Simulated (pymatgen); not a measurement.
# Ti₄Bi₂O₁₁: X-ray and neutron lines compared

Ti₄Bi₂O₁₁, monoclinic, space group C2/m (No. 12); a = 14.641 Å, b = 3.803 Å, c = 10.148 Å and β = 132.6°. Both patterns were computed from this one structure by kinematic theory, for Cu Kα₁ radiation (1.5406 Å) and neutrons of 1.909 Å (nuclear scattering alone). The axis Q = 4π sin θ/λ doesn’t depend on the wavelength, so lines of the same planes stand at the same place.

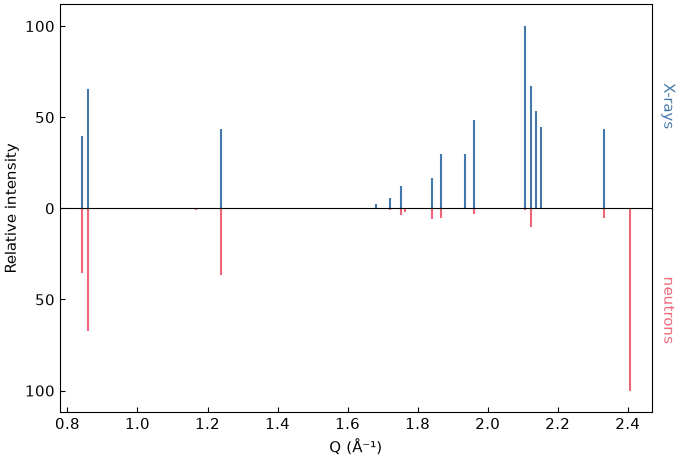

In the range that both cover, (111) (d = 2.982 Å) is the strongest line with X-rays and (310) (d = 2.612 Å) with neutrons. (111) goes from 100 % with X-rays to 1 % with neutrons. X-rays scatter from electrons, so Bi with 83 of them outweighs O with 8, and the atoms' scattering falls off towards high Q. Neutrons scatter from nuclei, without such a fall-off, and with scattering lengths that have nothing to do with the number of electrons: 8.5 fm for Bi, −3.4 fm for Ti and 5.8 fm for O. The negative sign of Ti means a phase opposite to that of the other nuclei. Both patterns are scaled to their strongest line in the range shown; lines under about 2 % are missing.

Wall times of the underlying runs (pymatgen, Ti4Bi2O11), all on 1 thread of AMD EPYC 7R43 (Zen 3), shared host:

| run | wall time |
| --- | --- |
| X-ray powder pattern | 2 s |
| neutron powder pattern | 2.1 s |
